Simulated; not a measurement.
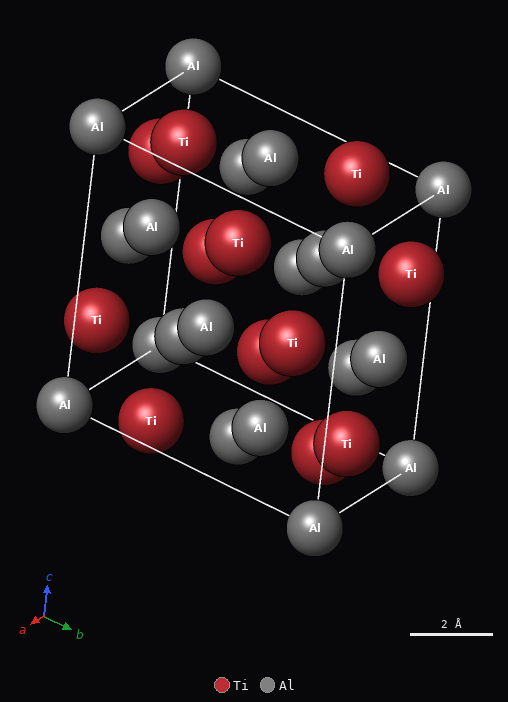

**Figure 1.** The starting structure (spheres-only view of the cell of the calculation, seen slightly off an axis). An atom can appear more than once, as a periodic image.

**Geometry relaxation, with input and output: TiAl**

TiAl (16 atoms in the cell), computed with DFT r2SCAN, scalar-relativistic, plane waves, PAW, no spin polarisation.

The structure derives from a Materials Project entry. It belongs to a series of runs on one base structure; here: 0 of 8 Al sites taken by Fe, cell and atoms relaxed.

The program's output:
```
Engine: dft, aarch64-unknown-linux-gnu
Pseudopotentials: kind: paw
Pseudopotential: Ti, paw, valence charge 12, recommended cutoff 500 eV (meta_gga), Ti.paw
Pseudopotential: Al, paw, valence charge 3, recommended cutoff 500 eV (meta_gga), Al.paw
Functional definition: r2SCAN
  parameter k0 = 0.174
  parameter k1 = 0.065
  parameter a1 = 4.9479
  exchange = r2scan_x(k0 = k0, k1 = k1, a1 = a1)
  correlation = r2scan_c
Crystal: 16 atoms, lattice volume = 256.801 Å³
Basis set: ecut = 500 eV, 6547 PW (Γ), exchange–correlation on 216×216×216 points (64 copies of the dense FFT grid, shifted against one another)
Bands: 76, of which v1, the nominal top of the filled ones, is band 60 counted from 1 (59 counted from 0)
Symmetry: 128 space group operations
Space group: P4/mmm (ITA 123), of the structure as read, at distance tolerance 6.4e-5 Å
k-points: 59 of 512
Non-local potential: Ti, projectors of the file, l = 0: 3, l = 1: 2, l = 2: 3, l = 3: 1
Non-local potential: Al, projectors of the file, l = 0: 2, l = 1: 2, l = 2: 1
PAW form: soft (Blöchl's): semilocal exchange-correlation on the pseudo side does not see the compensation charge
PAW frozen core: Ti, regenerated for the run's functional (the file was generated under x = pbe(κ = 0.804, μ = 0.2195149727645171), c = pbe(β = 0.06672455060314922))
PAW frozen core: Al, regenerated for the run's functional (the file was generated under x = pbe(κ = 0.804, μ = 0.2195149727645171), c = pbe(β = 0.06672455060314922))
PAW one-centre angular grid: Ti, 590 points (default); XC on 160 Gauss nodes
PAW one-centre angular grid: Al, 302 points (default); XC on 160 Gauss nodes
Initial density: superposition of atomic densities (neutral atoms: chi_scale 0, normalization atom), corrected by the library's trained network
Initial wavefunctions: pseudopotential atomic-orbital guess
Functional: x = r2scan, c = r2scan; τ floored in thin density (d = 2e-4 eV/Å³)
SCF iter   1: F=—  HF=-24365.263742 eV  |F-HF|=—  |Δ(HF+E_count)|=         —  Δρ=1.17e-2  dr2=2.93e-1  dr2_τ=1.52e-1  ethr=1.77e-3  ⟨swp⟩=6.3  Hψ=18791  notcnv=0
preconditioner: auto → Kerker (q_TF=auto, 2.403 Å⁻¹)  [metal: Δε(μ)=0.002 eV  Ē_g=4.375 eV  σ=0.100 eV  W_gap=0.01  n_scr=54 (ndim 8)  ℏωp=17.3 eV  f_vac=0.000  D(μ)=12.44/eV (n_scr^D=134)]
SCF iter   2: F=—  HF=-24365.508997 eV  |F-HF|=—  |Δ(HF+E_count)|=   2.45e-1  Δρ=4.21e-3  dr2=2.94e-2  dr2_τ=4.52e-3  ethr=2.44e-4  ⟨swp⟩=2.5  Hψ=8863  notcnv=0  defer=434
SCF iter   3: F=—  HF=-24365.512785 eV  |F-HF|=—  |Δ(HF+E_count)|=   3.79e-3  Δρ=2.39e-3  dr2=1.08e-2  dr2_τ=4.37e-4  ethr=2.45e-5  ⟨swp⟩=1.2  Hψ=4078  notcnv=0  defer=434
SCF iter   4: F=—  HF=-24365.515085 eV  |F-HF|=—  |Δ(HF+E_count)|=   2.30e-3  Δρ=3.63e-4  dr2=3.74e-4  dr2_τ=8.73e-6  ethr=8.96e-6  ⟨swp⟩=2.1  Hψ=5935  notcnv=0  defer=434
SCF iter   5: F=—  HF=-24365.515061 eV  |F-HF|=—  |Δ(HF+E_count)|=   2.43e-5  Δρ=5.76e-5  dr2=4.69e-6  dr2_τ=5.19e-7  ethr=3.12e-7  ⟨swp⟩=2.0  Hψ=5643  notcnv=0  defer=434
SCF iter   6: F=—  HF=-24365.514907 eV  |F-HF|=—  |Δ(HF+E_count)|=   1.54e-4  Δρ=1.20e-5  dr2=4.25e-7  dr2_τ=1.55e-8  ethr=3.91e-9  ⟨swp⟩=2.0  Hψ=7132  notcnv=0  defer=434
SCF iter   7: F=-24365.514907 eV  HF=-24365.514907 eV  |F-HF|=1.35e-9  |Δ(HF+E_count)|=   6.20e-8  Δρ=1.70e-6  dr2=6.02e-9  dr2_τ=1.08e-9  ethr=8.33e-11  ⟨swp⟩=11.0  Hψ=18193  notcnv=0
SCF 1 converged in 7 iterations: F = -24365.514907 eV  dr2 = 6.02e-9
  greatest PAW one-centre occupation: 1.001 electrons in one spin orbital (limit 2), on the Ti atom at site 7 (counted from 0), in its partial waves of l = 1
relax step   1: F+E_penalty+E_count = -24365.51490664 eV  Δ(F+E_penalty+E_count) = +0.000e0 eV  max|allowed force component| = 1.030e-25 eV/Å  Δτ_max = 0.0000 Å  P = +0.057 GPa  Ω = 256.801 Å³  (7 SCF iters, dr2 threshold 1.00e-7 eV, accepted)
Initial density: handed on by an earlier stage of this run
Initial wavefunctions: pseudopotential atomic-orbital guess (no wavefunctions were taken with the density)
iter 1 solved again at ethr=1.60e-7 eV; its pass at ethr=3.10e-3 eV (dr2=1.92e-4 eV) is discarded
SCF iter   1: F=—  HF=-24365.514965 eV  |F-HF|=—  |Δ(HF+E_count)|=         —  Δρ=1.67e-6  dr2=5.52e-9  dr2_τ=1.03e-9  ethr=1.60e-7  ⟨swp⟩=3.1  Hψ=28718  notcnv=0
eigensolver tolerance schedule: the retry pair's looser diagonalisation over-reported the residual by 34770.79 of it (diagonalisation noise at an unbounded share of the residual, at the tolerance the schedule requests for it); recorded, not acted on — ethr = c·dr2/N_el stays at c = 1.0e-1
preconditioner: auto → Kerker (q_TF=auto, 2.403 Å⁻¹)  [metal: Δε(μ)=0.002 eV  Ē_g=4.299 eV  σ=0.100 eV  W_gap=0.01  n_scr=54 (ndim 8)  ℏωp=17.3 eV  f_vac=0.000  D(μ)=12.58/eV (n_scr^D=134)]
SCF iter   2: F=—  HF=-24365.514907 eV  |F-HF|=—  |Δ(HF+E_count)|=   5.84e-5  Δρ=1.17e-6  dr2=3.11e-9  dr2_τ=5.00e-11  ethr=4.60e-12  ⟨swp⟩=3.3  Hψ=9217  notcnv=0
SCF iter   3: F=—  HF=-24365.514907 eV  |F-HF|=—  |Δ(HF+E_count)|=  9.53e-10  Δρ=7.02e-7  dr2=1.64e-9  dr2_τ=1.23e-10  ethr=2.59e-12  ⟨swp⟩=2.0  Hψ=6189  notcnv=0
SCF iter   4: F=-24365.514907 eV  HF=-24365.514907 eV  |F-HF|=1.31e-10  |Δ(HF+E_count)|=  2.26e-10  Δρ=2.48e-7  dr2=2.13e-10  dr2_τ=1.14e-11  ethr=1.20e-12  ⟨swp⟩=6.4  Hψ=14340  notcnv=0
SCF 2 converged in 4 iterations: F = -24365.514907 eV  dr2 = 2.13e-10
relax step   2: F+E_penalty+E_count = -24365.51490664 eV  Δ(F+E_penalty+E_count) = -6.294e-10 eV  max|allowed force component| = 4.343e-27 eV/Å  Δτ_max = 0.0000 Å  P = +0.056 GPa  Ω = 256.801 Å³  stress off target by 1.05e-1 GPa  SCF on the basis re-selected at this cell (its energy is not comparable with the rows above)  (4 SCF iters)
```

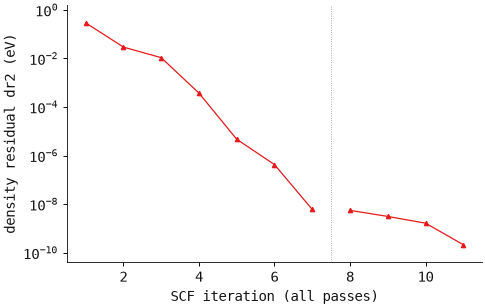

**Figure 2.** Convergence of the self-consistent field: density residual dr2 against the SCF iteration. The dotted lines part the SCF passes of the relaxation: geometry steps, rejected trials and re-solves on a re-selected basis. The passes take 7 and 4 iterations.

```
basis re-selected at this cell: Δ(F+E_penalty+E_count) = -6.294e-10 eV, ΔP = -0.000 GPa vs the last step (what re-selecting the basis moved, of the pressure what is left beyond the Pulay correction that the steps carried, after the strain that the cell walked since its last selection, with what the two solves' SCF thresholds leave and, on support functions, any second-order correction that the steps lacked; it is no measure of the basis error at this ecutwfc). This SCF's stress stands 1.05e-1 GPa from its target on what of the cell is left free (relax.cell.stress_tol is 1.50e-1 GPa) and its largest allowed force component is 4.34e-27 eV/Å (relax.f_tol is 1.50e-2 eV/Å): within both
SCF converged after 4 iterations
Free energy (F): -24365.514907 eV
Harris-Foulkes:  -24365.514907 eV  (|F-HF|=1.31e-10)
Internal energy: -24365.452030 eV  (E = F + TS)
E sigma→0 (E₀):  -24365.483468 eV
Entropy (-TS):   -0.062876 eV (-3.930 meV/atom)
Fermi energy:    11.116249 eV
--- Per-component energies (eV) ---
  E_band       = -1412.711044
  E_kinetic    = 2377.634800
  E_local      = -8557.086046  (includes V_loc(G=0)·N_el)
  E_nonlocal   = 142.968181
  E_hartree    = 3667.475107
  E_xc         = -1042.626062
  E_vxc        = -1318.674682  (∫ρ·V_xc dr)
  E_paw        = -12244.283179  (= ΣΔE_a)
  E_vpaw       = -1475.218256  (= ΣTr[D̂ρ^β])
  E_aug_tail   = 0.000739  (compensation charges beyond the density's cutoff)
  E_vtau       = 82.715668  (kinetic-family band-sum trace: ∫τ·v_τ [+ j·A + Jᵃ·Aᵃ] dr)
  E_ewald      = -8707.027048
  E_core_change = -2.508522  (= ΣΔE_core)
  E_smearing   = -0.062876  (= −TS)
  E_closure    = -0.000000  (closes the sum)
  Σ components = -24365.514907   (vs F -24365.514907, Δ=0.00e0)
--- Forces (eV/Å), atoms counted from 1 ---
  atom   1  Ti    -0.00000000    -0.00000000     0.00000000
  atom   2  Ti    -0.00000000    -0.00000000     0.00000000
  atom   3  Ti    -0.00000000    -0.00000000    -0.00000000
  atom   4  Ti    -0.00000000    -0.00000000    -0.00000000
  atom   5  Ti     0.00000000     0.00000000    -0.00000000
  atom   6  Ti    -0.00000000     0.00000000    -0.00000000
  atom   7  Ti    -0.00000000     0.00000000     0.00000000
  atom   8  Ti    -0.00000000    -0.00000000     0.00000000
  atom   9  Al     0.00000000     0.00000000     0.00000000
  atom  10  Al     0.00000000     0.00000000     0.00000000
  atom  11  Al    -0.00000000     0.00000000     0.00000000
  atom  12  Al     0.00000000     0.00000000    -0.00000000
  atom  13  Al     0.00000000     0.00000000     0.00000000
  atom  14  Al    -0.00000000     0.00000000     0.00000000
  atom  15  Al     0.00000000    -0.00000000    -0.00000000
  atom  16  Al     0.00000000     0.00000000    -0.00000000
  max |Σ_I F_I| component: 2.10e-26 eV/Å
--- Stress (GPa, compression-positive) ---
        0.105083       0.000000      -0.000000
       -0.000000       0.105083      -0.000000
        0.000000      -0.000000      -0.040677
  P = ⅓ Tr σ = 0.0565 GPa (0.565 kbar)
--- Band table (eV; the first three rows and the last of 59) ---
  k-point 0: bands = ["-47.8454", "-47.7809", "-47.7809", "-47.7809", "-47.7809", "-47.7805", "-47.7805", "-47.7182", "-23.2396", "-23.2396", "-23.2035", "-23.1646", "-23.1646", "-23.1553", "-23.1553", "-23.1553", "-23.1553", "-23.1393", "-23.1393", "-23.0802", "-22.9579", "-22.9579", "-22.9579", "-22.9579", "-22.9417", "-22.9417", "-22.9417", "-22.9417", "-22.7153", "-22.7153", "-22.6703", "-22.6703", "1.4693", "4.9355", "4.9355", "4.9355", "4.9355", "6.2188", "6.2188", "6.3039", "6.3039", "7.8419", "7.8585", "7.8585", "7.8585", "7.8585", "9.1235", "9.3115", "9.3115", "10.1474", "10.5071", "10.5071", "10.5071", "10.5071", "10.5572", "10.5572", "10.5896", "10.7098", "10.8550", "10.8550", "10.9363", "10.9363", "11.7527", "11.7527", "11.7527", "11.7527", "12.6152", "12.6152", "12.6152", "12.6152", "12.7631", "12.7631", "12.7631", "12.7631", "13.1135", "13.1135"]
  k-point 1: bands = ["-47.8442", "-47.7933", "-47.7809", "-47.7809", "-47.7805", "-47.7805", "-47.7685", "-47.7194", "-23.2339", "-23.2339", "-23.2030", "-23.1676", "-23.1609", "-23.1603", "-23.1547", "-23.1547", "-23.1421", "-23.1399", "-23.1399", "-23.0817", "-23.0059", "-23.0059", "-23.0008", "-22.9853", "-22.9136", "-22.8979", "-22.8941", "-22.8941", "-22.7204", "-22.7197", "-22.6756", "-22.6756", "1.5484", "4.4336", "4.9086", "4.9086", "5.3797", "5.7632", "5.7632", "6.8332", "6.8332", "7.5006", "7.8185", "7.9756", "7.9756", "8.3256", "8.9411", "9.3478", "9.3478", "9.9170", "10.1329", "10.1707", "10.2732", "10.3819", "10.3819", "10.6975", "10.8520", "10.8520", "10.8578", "10.9205", "11.3057", "11.4608", "11.4987", "11.6879", "11.6879", "12.1119", "12.2154", "12.2320", "12.3028", "12.3028", "13.0644", "13.0656", "13.1588", "13.1588", "13.1693", "13.1693"]
  k-point 2: bands = ["-47.8404", "-47.8053", "-47.7808", "-47.7808", "-47.7806", "-47.7806", "-47.7567", "-47.7229", "-23.2170", "-23.2170", "-23.2014", "-23.1784", "-23.1529", "-23.1529", "-23.1501", "-23.1476", "-23.1415", "-23.1415", "-23.1286", "-23.0864", "-23.0593", "-23.0593", "-23.0410", "-23.0272", "-22.8697", "-22.8556", "-22.8417", "-22.8417", "-22.7353", "-22.7327", "-22.6913", "-22.6913", "1.7818", "3.8535", "4.8577", "4.8577", "5.3648", "5.3648", "5.8229", "7.3590", "7.4467", "7.4467", "7.6838", "8.2806", "8.2806", "8.5378", "8.7403", "9.3757", "9.4168", "9.4168", "9.8582", "9.9587", "10.0086", "10.0086", "10.2409", "10.8560", "10.8560", "10.8902", "10.9098", "10.9661", "11.5318", "11.5318", "11.6334", "11.7500", "11.8566", "11.8769", "12.1804", "12.1804", "12.2472", "12.4573", "13.1159", "13.1159", "13.1648", "13.2511", "13.2511", "13.3181"]
  k-point 58: bands = ["-47.8447", "-47.7814", "-47.7814", "-47.7814", "-47.7814", "-47.7800", "-47.7800", "-47.7177", "-23.2365", "-23.2365", "-23.2228", "-23.1630", "-23.1630", "-23.1530", "-23.1530", "-23.1407", "-23.1407", "-23.1407", "-23.1407", "-23.0916", "-22.9598", "-22.9598", "-22.9598", "-22.9598", "-22.9428", "-22.9428", "-22.9428", "-22.9428", "-22.7147", "-22.7147", "-22.6696", "-22.6696", "3.0226", "3.9661", "3.9661", "3.9661", "3.9661", "5.4372", "5.9710", "5.9710", "7.8341", "7.8341", "8.5119", "8.7149", "8.7149", "9.7509", "9.7509", "9.8140", "9.8140", "10.1315", "10.1315", "10.1315", "10.1315", "10.1561", "10.1561", "10.1561", "10.1561", "10.3268", "10.8485", "10.8485", "10.8485", "10.8485", "11.8845", "12.1241", "12.1241", "12.1241", "12.1241", "12.6878", "12.6878", "13.0174", "13.0174", "13.0174", "13.0174", "13.1446", "13.1446", "13.2527"]
--- Relaxed structure (1 steps of the walk, 1 accepted, 1 SCFs on fresh bases) ---
  F+E_penalty+E_count = -24365.51490664 eV   max|allowed force component| = 4.343e-27 eV/Å   (the final SCF, on the basis selected at the relaxed cell)
  cell:  # Å, volume = 256.8008 Å³
    - [-5.6196848661, 0.0, 4.0657672969]
    - [0.0, 5.6196848661, -4.0657672969]
    - [0.0, -5.6196848661, -4.0657672969]
  atoms:
    - { symbol: Ti, position: [0.25, 0.75, 1.1102230246251565e-16] }
    - { symbol: Ti, position: [0.25, 0.5, 0.25] }
    - { symbol: Ti, position: [0.25, 1.1102230246251565e-16, 0.75] }
    - { symbol: Ti, position: [0.25, 0.25, 0.5] }
    - { symbol: Ti, position: [0.7499999999999999, -1.1102230246251565e-16, 0.2499999999999999] }
    - { symbol: Ti, position: [0.7499999999999999, 0.2499999999999999, -1.1102230246251565e-16] }
    - { symbol: Ti, position: [0.7499999999999999, 0.7499999999999999, 0.5] }
    - { symbol: Ti, position: [0.7499999999999999, 0.5, 0.7499999999999999] }
    - { symbol: Al, position: [0.5, 0.25, 0.25] }
    - { symbol: Al, position: [0.5, 0.0, 0.5] }
    - { symbol: Al, position: [0.5, 0.5, 0.0] }
    - { symbol: Al, position: [0.5, 0.7500000000000001, 0.7500000000000001] }
    - { symbol: Al, position: [1.0, 0.5, 0.5] }
    - { symbol: Al, position: [1.0, 0.75, 0.25] }
    - { symbol: Al, position: [1.0, 0.25, 0.75] }
    - { symbol: Al, position: [1.0, 0.0, 0.0] }
```

Trajectory as extended XYZ (Å, eV, eV/Å), 2 frames, from step=1 to step=2:
```
16
Lattice="-5.6197 0.0000 4.0658 0.0000 5.6197 -4.0658 0.0000 -5.6197 -4.0658" Properties=species:S:1:pos:R:3:forces:R:3 step=1 energy=-24365.51491 pressure_GPa=0.06
Ti   -1.4049    4.2148   -2.0329    0.0000   0.0000   0.0000
Ti   -1.4049    1.4049   -2.0329    0.0000   0.0000   0.0000
Ti   -1.4049   -4.2148   -2.0329    0.0000   0.0000   0.0000
Ti   -1.4049   -1.4049   -2.0329    0.0000   0.0000   0.0000
Ti   -4.2148   -1.4049    2.0329    0.0000   0.0000   0.0000
Ti   -4.2148    1.4049    2.0329    0.0000   0.0000   0.0000
Ti   -4.2148    1.4049   -2.0329    0.0000   0.0000   0.0000
Ti   -4.2148   -1.4049   -2.0329    0.0000   0.0000   0.0000
Al   -2.8098    0.0000    0.0000    0.0000   0.0000   0.0000
Al   -2.8098   -2.8098    0.0000    0.0000   0.0000   0.0000
Al   -2.8098    2.8098    0.0000    0.0000   0.0000   0.0000
Al   -2.8098    0.0000   -4.0658    0.0000   0.0000   0.0000
Al   -5.6197    0.0000    0.0000    0.0000   0.0000   0.0000
Al   -5.6197    2.8098    0.0000    0.0000   0.0000   0.0000
Al   -5.6197   -2.8098    0.0000    0.0000   0.0000   0.0000
Al   -5.6197    0.0000    4.0658    0.0000   0.0000   0.0000
16
Lattice="-5.6197 0.0000 4.0658 0.0000 5.6197 -4.0658 0.0000 -5.6197 -4.0658" Properties=species:S:1:pos:R:3:forces:R:3 step=2 energy=-24365.51491 pressure_GPa=0.06
Ti   -1.4049    4.2148   -2.0329    0.0000   0.0000   0.0000
Ti   -1.4049    1.4049   -2.0329    0.0000   0.0000   0.0000
Ti   -1.4049   -4.2148   -2.0329    0.0000   0.0000   0.0000
Ti   -1.4049   -1.4049   -2.0329    0.0000   0.0000   0.0000
Ti   -4.2148   -1.4049    2.0329    0.0000   0.0000   0.0000
Ti   -4.2148    1.4049    2.0329    0.0000   0.0000   0.0000
Ti   -4.2148    1.4049   -2.0329    0.0000   0.0000   0.0000
Ti   -4.2148   -1.4049   -2.0329    0.0000   0.0000   0.0000
Al   -2.8098    0.0000    0.0000    0.0000   0.0000   0.0000
Al   -2.8098   -2.8098    0.0000    0.0000   0.0000   0.0000
Al   -2.8098    2.8098    0.0000    0.0000   0.0000   0.0000
Al   -2.8098    0.0000   -4.0658    0.0000   0.0000   0.0000
Al   -5.6197    0.0000    0.0000    0.0000   0.0000   0.0000
Al   -5.6197    2.8098    0.0000    0.0000   0.0000   0.0000
Al   -5.6197   -2.8098    0.0000    0.0000   0.0000   0.0000
Al   -5.6197    0.0000    4.0658    0.0000   0.0000   0.0000
```

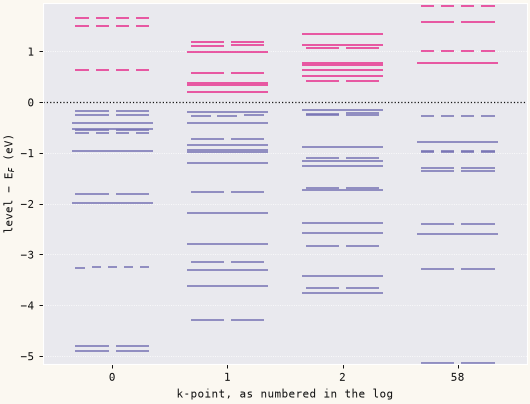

**Figure 3.** Kohn–Sham levels near the Fermi level (dotted) at the few k-points that the log prints; levels within 0.02 eV of each other stand side by side. The system is metallic on the full mesh.

The run was set up as follows.

Input file:
```yaml
crystal:
  lattice:
    - [-5.6196848661, 0.0, 4.0657672969]
    - [0.0, 5.6196848661, -4.0657672969]
    - [0.0, -5.6196848661, -4.0657672969]
  atoms:
    - { symbol: Ti, position: [0.25, 0.75, 0.0] }
    - { symbol: Ti, position: [0.25, 0.5, 0.25] }
    - { symbol: Ti, position: [0.25, 0.0, 0.75] }
    - { symbol: Ti, position: [0.25, 0.25, 0.5] }
    - { symbol: Ti, position: [0.75, 0.0, 0.25] }
    - { symbol: Ti, position: [0.75, 0.25, 0.0] }
    - { symbol: Ti, position: [0.75, 0.75, 0.5] }
    - { symbol: Ti, position: [0.75, 0.5, 0.75] }
    - { symbol: Al, position: [0.5, 0.25, 0.25] }
    - { symbol: Al, position: [0.5, 0.0, 0.5] }
    - { symbol: Al, position: [0.5, 0.5, 0.0] }
    - { symbol: Al, position: [0.5, 0.75, 0.75] }
    - { symbol: Al, position: [1.0, 0.5, 0.5] }
    - { symbol: Al, position: [1.0, 0.75, 0.25] }
    - { symbol: Al, position: [1.0, 0.25, 0.75] }
    - { symbol: Al, position: [1.0, 0.0, 0.0] }
basis:
  ecutwfc: 500
kpoints:
  mp_grid: { grid: [8, 8, 8] }
hamiltonian:
  xc: r2scan
scf:
  occupations: { method: gaussian, width: 0.1 }
output:
  forces: true
  stress: true
  eigenvalues: true
relax:
  adjacent_minimum: "off"
  f_tol: 0.015
  max_steps: 60
  cell: { stress_tol: 0.15 }
```

Command:
```bash
dft run input.yaml --threads 2 --pin off --max-ram 5120MiB --backend cpu --events-out ev --progress --plain --runs-dir out
```

Results in brief:

| quantity | value |
| --- | --- |
| outcome | converged |
| space group (tolerance 0.01 Å) | P4/mmm (123) |
| electrons treated | 120 |
| free energy | −24365.5149 eV |
| Fermi energy | 11.116 eV |
| gap on the k-point mesh | none (metallic) |
| pressure | 0.06 GPa |
| final volume | 256.80 Å³ |
| largest force (length of the vector) at the end | under 0.001 eV/Å |
| final cell | a = 6.936 Å, b = 6.936 Å, c = 6.936 Å, α = 108.23°, β = 110.10°, γ = 110.10° |
| hardware | 2 threads of Arm Neoverse N1, 24 GiB of memory available, shared host |
| wall time | 5 min (CPU time 9.9 min) |
| peak memory | 1.8 GiB |
